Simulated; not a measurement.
# HfB: energies, forces and stress near the listed structure

A set of self-consistent runs on HfB under further strains and shifts, swapped elements, to map its energy surface near the listed cell.

Method: DFT PBE, scalar-relativistic, plane waves, PAW.

1 further run of the same task is left out (set aside as unsound or not needed).

## Step 1: Starting point

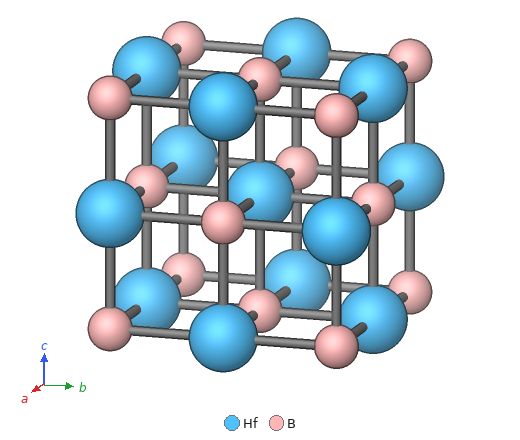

The starting structure, seen slightly off an axis (hafnium blue, boron pink). Atoms on the faces are drawn again on the opposite ones. The cell drawn here is the conventional one.

Coordinates:

```xyz
2
Lattice="0.0000 2.3100 2.3100 2.3100 0.0000 2.3100 2.3100 2.3100 0.0000" Properties=species:S:1:pos:R:3 pbc="T T T"
Hf    2.3100    2.3100    2.3100
B     0.0000    0.0000    0.0000
```

The structure comes from the Crystallography Open Database.

## Step 2: A distortion of lower symmetry

What differs from the listed cell: strain xx, yy, zz, yz, xz, xy = +3.0, +3.0, +3.0, +4.0, -4.0, +4.0 %.

Contents of input.yaml:

```yaml
crystal:
  lattice:
    - [0.0, 2.4708453, 2.4708453]
    - [2.2860453, 0.1848, 2.2860453]
    - [2.4708453, 2.4708453, 0.0]
  atoms:
    - { symbol: Hf, position: [0.5, 0.5, 0.5] }
    - { symbol: B, position: [0.0, 0.0, 0.0] }
basis:
  ecutwfc: 420
kpoints:
  mp_grid: { grid: [15, 14, 15] }
hamiltonian:
  xc: pbe
scf:
  occupations: { method: gaussian, width: 0.1 }
output:
  forces: true
  stress: true
  eigenvalues: true
```

On the command line:

```sh
$ dft run input.yaml --threads 1 --pin off --max-ram 1331MiB --backend cpu --events-out ev --progress --plain --runs-dir out
```

Output, shortened:

```text
Warning: crystal.symmetry: narrowed to the stabiliser of the k-point mesh — unitary ops 12 → 4; excluded 8 operations that carry a point of the 15×14×15 mesh (shift [0, 0, 0]) off the mesh (the run samples exactly the mesh kpoints.mp_grid names, as under crystal.symmetry.detect: false, [...]
Warning: RAYON_NUM_THREADS=1 ignored (pool sized by the plan → 1); use --threads N
[...]
Pseudopotentials: kind: paw
Pseudopotential: Hf, paw, valence charge 26, recommended cutoff 420 eV (normal), Hf.paw
Pseudopotential: B, paw, valence charge 3, recommended cutoff 420 eV (normal), B.paw
Functional definition: PBE
[...]
Crystal: 2 atoms, lattice volume = 26.785 Å³
Basis set: ecut = 420 eV, 507 PW (Γ), exchange–correlation on 48×48×48 points (8 copies of the dense FFT grid, shifted against one another)
Bands: 19, of which v1, the nominal top of the filled ones, is band 15 counted from 1 (14 counted from 0)
Symmetry: 4 space group operations
k-points: 848 of 3150
[...]
SCF iter   1: F=—  HF=-15877.987609 eV  |F-HF|=—  |Δ(HF+E_count)|=         —  Δρ=3.13e-3  dr2=2.04e-3  ethr=1.77e-3  ⟨swp⟩=4.8  Hψ=65479  notcnv=0
[...]
SCF iter   6: F=-15877.987168 eV  HF=-15877.987168 eV  |F-HF|=5.24e-9  |Δ(HF+E_count)|=   2.38e-6  Δρ=1.23e-5  dr2=1.43e-8  ethr=3.45e-10  ⟨swp⟩=7.7  Hψ=89174  notcnv=0
[...]
SCF converged after 6 iterations
Free energy (F): -15877.987168 eV
[...]
E sigma→0 (E₀):  -15877.984375 eV
Entropy (-TS):   -0.005585 eV (-2.792 meV/atom)
Fermi energy:    18.134885 eV
[...]
--- Forces (eV/Å), atoms counted from 1 ---
  atom   1  Hf     0.00000000    -0.00000000     0.00000000
  atom   2  B     -0.00000000     0.00000000     0.00000000
[...]
--- Stress (GPa, compression-positive) ---
        9.887223      -3.539710       3.543038
       -3.539710      10.096509      -3.539710
        3.543038      -3.539710       9.887223
  P = ⅓ Tr σ = 9.9570 GPa (99.570 kbar)
--- Band table (eV; the first three rows and the last of 848) ---
  k-point 0: bands = ["-42.2736", "-10.8219", "-10.8218", "-10.6994", "7.7363", "7.7412", "7.7414", "7.7546", "7.7982", "7.8152", "7.8153", "8.6879", "19.4598", "19.4602", "21.1884", "21.5361", "21.5367", "22.0503", "22.0506"]
[...]
```

It took 19 s on 1 thread of an Arm CPU, shared host; peak memory 0.62 GiB.

## Step 3: A distortion of lower symmetry

Against the listed cell: strain xx, yy, zz, yz, xz, xy = +2.9, +2.9, +2.9, -1.0, -1.0, +1.0 %.

Contents of input.yaml:

```yaml
crystal:
  lattice:
    - [0.0, 2.3537514, 2.3537514]
    - [2.3537514, 0.0, 2.3537514]
    - [2.3999514, 2.3999514, -0.0462]
  atoms:
    - { symbol: Hf, position: [0.5, 0.5, 0.5] }
    - { symbol: B, position: [0.0, 0.0, 0.0] }
basis:
  ecutwfc: 420
kpoints:
  mp_grid: { grid: [15, 15, 14] }
hamiltonian:
  xc: pbe
scf:
  occupations: { method: gaussian, width: 0.1 }
output:
  forces: true
  stress: true
  eigenvalues: true
```

On the command line:

```sh
$ dft run input.yaml --threads 1 --pin off --max-ram 1331MiB --backend cpu --events-out ev --progress --plain --runs-dir out
```

Output, shortened:

```text
Warning: crystal.symmetry: narrowed to the stabiliser of the k-point mesh — unitary ops 12 → 4; excluded 8 operations that carry a point of the 15×15×14 mesh (shift [0, 0, 0]) off the mesh (the run samples exactly the mesh kpoints.mp_grid names, as under crystal.symmetry.detect: false, [...]
Warning: RAYON_NUM_THREADS=1 ignored (pool sized by the plan → 1); use --threads N
[...]
[... 4 set-up lines as earlier in the session ...]
[...]
Crystal: 2 atoms, lattice volume = 26.848 Å³
Basis set: ecut = 420 eV, 531 PW (Γ), exchange–correlation on 48×48×48 points (8 copies of the dense FFT grid, shifted against one another)
Bands: 19, of which v1, the nominal top of the filled ones, is band 15 counted from 1 (14 counted from 0)
[... 1 set-up line as earlier in the session ...]
k-points: 848 of 3150
[...]
SCF iter   1: F=—  HF=-15878.066162 eV  |F-HF|=—  |Δ(HF+E_count)|=         —  Δρ=2.17e-3  dr2=1.07e-3  ethr=1.77e-3  ⟨swp⟩=4.4  Hψ=63798  notcnv=0
[...]
SCF iter   6: F=-15878.066037 eV  HF=-15878.066037 eV  |F-HF|=5.54e-9  |Δ(HF+E_count)|=   2.49e-7  Δρ=1.12e-5  dr2=1.23e-8  ethr=3.45e-10  ⟨swp⟩=6.3  Hψ=75623  notcnv=0
[...]
SCF converged after 6 iterations
Free energy (F): -15878.066037 eV
[...]
E sigma→0 (E₀):  -15878.063125 eV
Entropy (-TS):   -0.005822 eV (-2.911 meV/atom)
Fermi energy:    17.968294 eV
[...]
--- Forces (eV/Å), atoms counted from 1 ---
  atom   1  Hf     0.00000000     0.00000000     0.00000000
  atom   2  B      0.00000000    -0.00000000    -0.00000000
[...]
--- Stress (GPa, compression-positive) ---
        9.464515      -1.248039       1.174696
       -1.248039       9.464515       1.174696
        1.174696       1.174696       9.471715
  P = ⅓ Tr σ = 9.4669 GPa (94.669 kbar)
--- Band table (eV; the first three rows and the last of 848) ---
  k-point 0: bands = ["-42.3261", "-10.8669", "-10.8317", "-10.8309", "7.6779", "7.6840", "7.6875", "7.6877", "7.7493", "7.7495", "7.7535", "8.6493", "19.7611", "20.1574", "20.1577", "21.5484", "21.7944", "21.7948", "21.8302"]
[...]
```

It took 18 s on 1 thread of an Arm CPU, shared host; peak memory 0.62 GiB.

## Step 4: A run with other settings

input.yaml, as its differences from that of step 3:

```diff
@@ -15,6 +15,7 @@
 scf:
-  occupations: { method: gaussian, width: 0.1 }
+  occupations: { method: gaussian, width: 2.0 }
+  max_iter: 50
 output:
   forces: true
+  eigenvalues: true
   stress: true
-  eigenvalues: true
```

On the command line:

```sh
$ dft run input.yaml --threads 1 --pin off --max-ram 1331MiB --backend cpu --events-out ev --progress --plain --runs-dir out
```

Output, shortened:

```text
Warning: crystal.symmetry: narrowed to the stabiliser of the k-point mesh — unitary ops 12 → 4; excluded 8 operations that carry a point of the 15×15×14 mesh (shift [0, 0, 0]) off the mesh (the run samples exactly the mesh kpoints.mp_grid names, as under crystal.symmetry.detect: false, [...]
Warning: RAYON_NUM_THREADS=1 ignored (pool sized by the plan → 1); use --threads N
band count auto-derived: 22 (N_el = 29.0; filled up to band 15; 19 by the electrons, moments and atoms)
[...]
[... 4 set-up lines as earlier in the session ...]
[...]
Crystal: 2 atoms, lattice volume = 26.848 Å³
Basis set: ecut = 420 eV, 531 PW (Γ), exchange–correlation on 48×48×48 points (8 copies of the dense FFT grid, shifted against one another)
Bands: 22, of which v1, the nominal top of the filled ones, is band 15 counted from 1 (14 counted from 0)
[... 1 set-up line as earlier in the session ...]
k-points: 848 of 3150
[...]
SCF iter   1: F=—  HF=-15879.102156 eV  |F-HF|=—  |Δ(HF+E_count)|=         —  Δρ=2.71e-3  dr2=9.68e-4  ethr=1.77e-3  ⟨swp⟩=4.5  Hψ=71225  notcnv=0
[...]
SCF iter   6: F=-15879.101926 eV  HF=-15879.101926 eV  |F-HF|=1.23e-8  |Δ(HF+E_count)|=   3.85e-7  Δρ=5.34e-6  dr2=8.50e-9  ethr=3.43e-10  ⟨swp⟩=6.0  Hψ=79434  notcnv=0
[...]
SCF converged after 6 iterations
Free energy (F): -15879.101926 eV
[...]
E sigma→0 (E₀):  -15878.119966 eV
Entropy (-TS):   -1.963919 eV (-981.959 meV/atom)
Fermi energy:    18.581065 eV
[...]
--- Forces (eV/Å), atoms counted from 1 ---
  atom   1  Hf     0.00000000     0.00000000     0.00000000
  atom   2  B      0.00000000     0.00000000     0.00000000
[...]
--- Stress (GPa, compression-positive) ---
       13.906391      -1.326210       1.326201
       -1.326210      13.906391       1.326201
        1.326201       1.326201      13.906399
  P = ⅓ Tr σ = 13.9064 GPa (139.064 kbar)
--- Band table (eV; the first three rows and the last of 848) ---
  k-point 0: bands = ["-42.2806", "-10.8272", "-10.7928", "-10.7928", "7.7312", "7.7350", "7.7385", "7.7385", "7.8020", "7.8020", "7.8057", "8.6591", "19.7705", "20.1670", "20.1670", "21.5701", "21.8184", "21.8184", "21.8519", "21.8519", "29.2992", "29.6652"]
[...]
```

Wall time 19 s (1 thread of an Arm CPU, shared host); peak memory 0.64 GiB.

## Step 5: A look at that input

The run converged and reported no error, with warnings (symmetry narrowed by mesh). Its log warns: «crystal.symmetry: narrowed to the stabiliser of the k-point mesh — unitary ops 12 → 4; excluded 8 operations that carry a point of the 15×15×14 mesh (shift [0, 0 ...»

The suspect setting: scf.occupations.width is 2.0. A smearing of this width stands for electrons at many thousands of kelvin; it empties bonding states and fills antibonding ones.

To undo it: set scf.occupations.width to 0.1.

| run | ending | energy change | pressure (GPa) | gap (eV) | force (eV/Å) | cycles | time |
| --- | --- | --- | --- | --- | --- | --- | --- |
| step 3 | converged | 0 | 9.5 | 0.00 | 0.00 | 6 | 18 s |
| altered | converged | -28.4 meV/atom (σ→0) | 13.9 | 0.00 | 0.00 | 6 | 19 s |

Changing the smearing moves the energy by -28.4 meV/atom (σ→0 values), and the pressure goes from 9.5 to 13.9 GPa.

## Step 6: Substitution of an element, cell strained: Hf → W, first probe

The change: W takes all sites of Hf, and lengths are scaled by 0.970 as a first guess of the size; strain xx, yy, zz, yz, xz, xy = +4.7, +4.7, +4.7, +0.0, +0.0, +0.0 %.

Contents of input.yaml:

```yaml
crystal:
  lattice:
    - [0.0, 2.345889587, 2.345889587]
    - [2.345889587, 0.0, 2.345889587]
    - [2.345889587, 2.345889587, 0.0]
  atoms:
    - { symbol: W, position: [0.5, 0.5, 0.5] }
    - { symbol: B, position: [0.0, 0.0, 0.0] }
basis:
  ecutwfc: 420
kpoints:
  mp_grid: { grid: [6, 6, 6] }
hamiltonian:
  xc: pbe
scf:
  occupations: { method: gaussian, width: 0.1 }
output:
  forces: true
  stress: true
  eigenvalues: true
```

On the command line:

```sh
$ dft run input.yaml --threads 1 --pin off --max-ram 1331MiB --backend cpu --events-out ev --progress --plain --runs-dir out
```

Output, shortened:

```text
[...]
SCF converged after 6 iterations
Free energy (F): -10540.643079 eV
[...]
E sigma→0 (E₀):  -10540.639672 eV
Entropy (-TS):   -0.006814 eV (-3.407 meV/atom)
Fermi energy:    16.652757 eV
[...]
--- Forces (eV/Å), atoms counted from 1 ---
  atom   1  W      0.00000000    -0.00000000    -0.00000000
  atom   2  B     -0.00000000     0.00000000     0.00000000
[...]
--- Stress (GPa, compression-positive) ---
      -32.593760       0.000000       0.000000
       -0.000000     -32.593760       0.000000
        0.000000      -0.000000     -32.593760
  P = ⅓ Tr σ = -32.5938 GPa (-325.938 kbar)
--- Band table (eV; the first three rows and the last of 16) ---
  k-point 0: bands = ["-58.2283", "-22.2909", "-22.2909", "-22.2909", "5.0697", "14.9936", "14.9936", "14.9936", "16.2482", "16.2482", "18.8565", "18.8565", "18.8565"]
[...]
```

Run time: 0.55 s. Hardware: 1 thread of an Arm CPU, shared host; peak memory 0.26 GiB.

## Step 7: One element swapped, cell strained: Hf → W

input.yaml, as its differences from that of step 6:

```diff
@@ -11,3 +11,3 @@
 kpoints:
-  mp_grid: { grid: [6, 6, 6] }
+  mp_grid: { grid: [16, 16, 16] }
 hamiltonian:
```

On the command line:

```sh
$ dft run input.yaml --threads 1 --pin off --max-ram 1331MiB --backend cpu --events-out ev --progress --plain --runs-dir out
```

Output, shortened:

```text
Warning: RAYON_NUM_THREADS=1 ignored (pool sized by the plan → 1); use --threads N
[...]
[... 1 set-up line as earlier in the session ...]
Pseudopotential: W, paw, valence charge 14, recommended cutoff 420 eV (normal), W.paw
[... 2 set-up lines as earlier in the session ...]
[...]
Crystal: 2 atoms, lattice volume = 25.820 Å³
Basis set: ecut = 420 eV, 531 PW (Γ), exchange–correlation on 48×48×48 points (8 copies of the dense FFT grid, shifted against one another)
Bands: 13, of which v1, the nominal top of the filled ones, is band 9 counted from 1 (8 counted from 0)
Symmetry: 48 space group operations
Space group: Fm-3m (ITA 225), of the structure as read, at distance tolerance 3.0e-5 Å
k-points: 145 of 4096
[...]
SCF iter   1: F=—  HF=-10540.644867 eV  |F-HF|=—  |Δ(HF+E_count)|=         —  Δρ=1.27e-2  dr2=6.70e-2  ethr=1.77e-3  ⟨swp⟩=4.9  Hψ=9102  notcnv=0
[...]
SCF iter   6: F=-10540.630574 eV  HF=-10540.630574 eV  |F-HF|=4.34e-9  |Δ(HF+E_count)|=   9.46e-8  Δρ=4.42e-6  dr2=6.23e-9  ethr=5.88e-10  ⟨swp⟩=6.5  Hψ=8280  notcnv=0
[...]
SCF converged after 6 iterations
Free energy (F): -10540.630574 eV
[...]
E sigma→0 (E₀):  -10540.627468 eV
Entropy (-TS):   -0.006212 eV (-3.106 meV/atom)
Fermi energy:    16.650366 eV
[...]
--- Forces (eV/Å), atoms counted from 1 ---
  atom   1  W      0.00000000     0.00000000     0.00000000
  atom   2  B     -0.00000000     0.00000000    -0.00000000
[...]
--- Stress (GPa, compression-positive) ---
      -32.560842       0.000000       0.000000
        0.000000     -32.560842      -0.000000
        0.000000       0.000000     -32.560842
  P = ⅓ Tr σ = -32.5608 GPa (-325.608 kbar)
--- Band table (eV; the first three rows and the last of 145) ---
  k-point 0: bands = ["-58.1878", "-22.2545", "-22.2545", "-22.2545", "5.0639", "15.0109", "15.0109", "15.0109", "16.2673", "16.2673", "18.8390", "18.8390", "18.8390"]
[...]
```

Run time: 2.2 s. Hardware: 1 thread of an Arm CPU, shared host; peak memory 0.32 GiB.

## Step 8: The same system, input altered

input.yaml, as its differences from that of step 7:

```diff
@@ -14,7 +14,9 @@
   xc: pbe
+  hubbard: { sites: [{ species: W, l: d, u_eff: 40.0 }] }
 scf:
   occupations: { method: gaussian, width: 0.1 }
+  max_iter: 80
 output:
   forces: true
+  eigenvalues: true
   stress: true
-  eigenvalues: true
```

On the command line:

```sh
$ dft run input.yaml --threads 1 --pin off --max-ram 1331MiB --backend cpu --events-out ev --progress --plain --runs-dir out
```

Output, shortened:

```text
Warning: RAYON_NUM_THREADS=1 ignored (pool sized by the plan → 1); use --threads N
W: projections on atomic orbitals take those of the free atom [Kr 4d10 4f14] 5s2 5p6 5d4 6s2, of charge +0.00 (hamiltonian.pseudopotentials.projection_atoms); the dataset's partial waves leave at most 6.5e-5 of an orbital's norm unspanned inside its sphere
B: projections on atomic orbitals take those of the free atom [He] 2s2 2p1, of charge +0.00 (hamiltonian.pseudopotentials.projection_atoms); the dataset's partial waves leave at most 3.0e-9 of an orbital's norm unspanned inside its sphere
[...]
[... 4 set-up lines as earlier in the session ...]
[...]
Crystal: 2 atoms, lattice volume = 25.820 Å³
[...]
The result is that of the SCF that stage 1 started: 26 eV lower in free energy than the state whose close was followed first; 20 iterations were spent on what was left
SCF converged after 6 iterations
Free energy (F): -10517.479454 eV
[...]
E sigma→0 (E₀):  -10517.477475 eV
Entropy (-TS):   -0.003957 eV (-1.978 meV/atom)
Fermi energy:    19.250875 eV
[...]
--- Forces (eV/Å), atoms counted from 1 ---
  atom   1  W      0.00000000    -0.00000000     0.00000000
  atom   2  B     -0.00000000     0.00000000    -0.00000000
[...]
--- Stress (GPa, compression-positive) ---
      116.838083      -0.000000       0.000000
       -0.000000     116.838083      -0.000000
        0.000000       0.000000     116.838083
  P = ⅓ Tr σ = 116.8381 GPa (1168.381 kbar)
--- Band table (eV; the first three rows and the last of 145) ---
  k-point 0: bands = ["-55.9877", "-20.3585", "-20.3585", "-20.3585", "-0.3984", "-0.3984", "5.3559", "19.4401", "19.4401", "19.4401", "26.4566", "27.5197", "33.9493", "33.9493", "33.9493", "38.7119", "38.7119"]
[...]
Occupation matrices written to <dir>
```

Run time: 23 s. Hardware: 1 thread of an Arm CPU, shared host; peak memory 0.36 GiB.

## Step 9: A look at that input

The run converged and reported no error, with warnings (filled band counts differ across k points, negative dielectric reading). It gives a pressure of 117 GPa, far from the sound run.

The suspect setting: hamiltonian.hubbard.sites is [{species: W, l: d, u_eff: 40.0}]. The U is far outside the few eV that correlated shells need; it reshapes the shell's occupations.

To undo it: delete hamiltonian.hubbard.sites.

| run | ending | energy change | pressure (GPa) | gap (eV) | force (eV/Å) | cycles | time |
| --- | --- | --- | --- | --- | --- | --- | --- |
| step 7 | converged | 0 | -32.6 | 0.00 | 0.00 | 6 | 2.2 s |
| altered | converged | +11.58 eV/atom (U changed: no physical gain or loss) | 116.8 | 0.00 | 0.00 | 6 | 23 s |

Changing the Hubbard U moves the energy by +11.58 eV/atom, and the pressure goes from -32.6 to 116.8 GPa. The U term adds an energy of its own, so the shift says nothing about which run is better. Its first SCF ended 26.088 eV higher; the search for a lower state found the one reported. Cost: 23 s against 2.2 s.

## Step 10: All points side by side

| step | case | energy (meV/atom) | pressure (GPa) | largest force (eV/Å) | gap on the mesh (eV) |
| --- | --- | --- | --- | --- | --- |
| 2 | a distortion of lower symmetry | +0.0 | 10.0 | 0.00 | 0.00 |
| 3 | a distortion of lower symmetry | -39.4* | 9.5 | 0.00 | 0.00 |
| 7 | one element swapped, cell strained: Hf → W | n/a | -32.6 | 0.00 | 0.00 |

Energies are counted from step 2, with the smearing taken to zero; a star marks another k mesh, which can shift energies by itself, so starred rows don't rank against the others. Other atoms or functionals have another zero of energy (n/a). A gap of 0.00 means none on the mesh at this level.

What this shows: The distorted cells of the listed formula and level show no gap on the mesh. Spin-orbit coupling is left out for Hf, W.
